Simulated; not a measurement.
# Two ways to exchange couplings in KCrO₂

KCrO₂, trigonal, space group R3̄m (No. 166), a = 3.044 Å and c = 17.892 Å. Both sets of couplings belong to the same antiferromagnetic state, computed with PBEsol+U (a plane-wave cutoff of 420 eV and 5 × 10 × 10 k-points for the magnetic cell of 8 atoms), with U = 3.5 eV on Cr d. One comes from small turns of the moments, whose directions were held while everything else could respond; the other from the magnetic force theorem: the moments turn rigidly by small angles and nothing else responds. Energies follow E = −Σ J(ij) e(i)·e(j) with each pair counted twice, so J > 0 favours parallel moments.

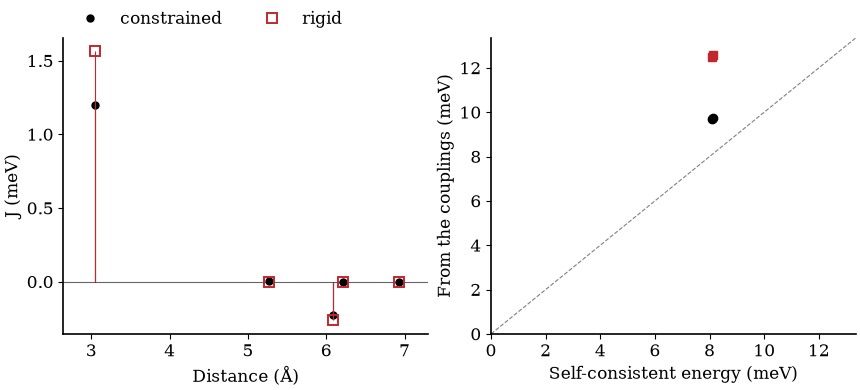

At 3.04 Å, where coupling is strongest, J is 1.20 meV with constrained and 1.56 meV with rigid moments. The second plot sets the energies of two other collinear orders, as the couplings predict them, against self-consistent runs (all per magnetic atom and from this state). The constrained set is off by 1.59 meV at most, the rigid one by 4.46 meV, and the constrained set is closer for every order. Rigid moments are the cheaper approximation; they can miss the size of a coupling and at times its sign. This is the order of the calculation; it isn't set against experiment here.

Run times and hardware (PBEsol+U, spin-polarised, KCrO2, 8 atoms, cutoff 420 eV), all on 4 threads of Arm Neoverse V1, shared host:

| run | k-mesh | runs | wall time |
| --- | --- | --- | --- |
| SCF | 10×5×10 | 1 | 20 s |
| SCF | 10×10×5 | 1 | 17 s |
| SCF, exchange couplings and bands, from a saved state | 5×10×10 | 2 | 2 to 11 min each |

Each time is that of one step. Some steps read the files of earlier runs, which need not all be listed here.
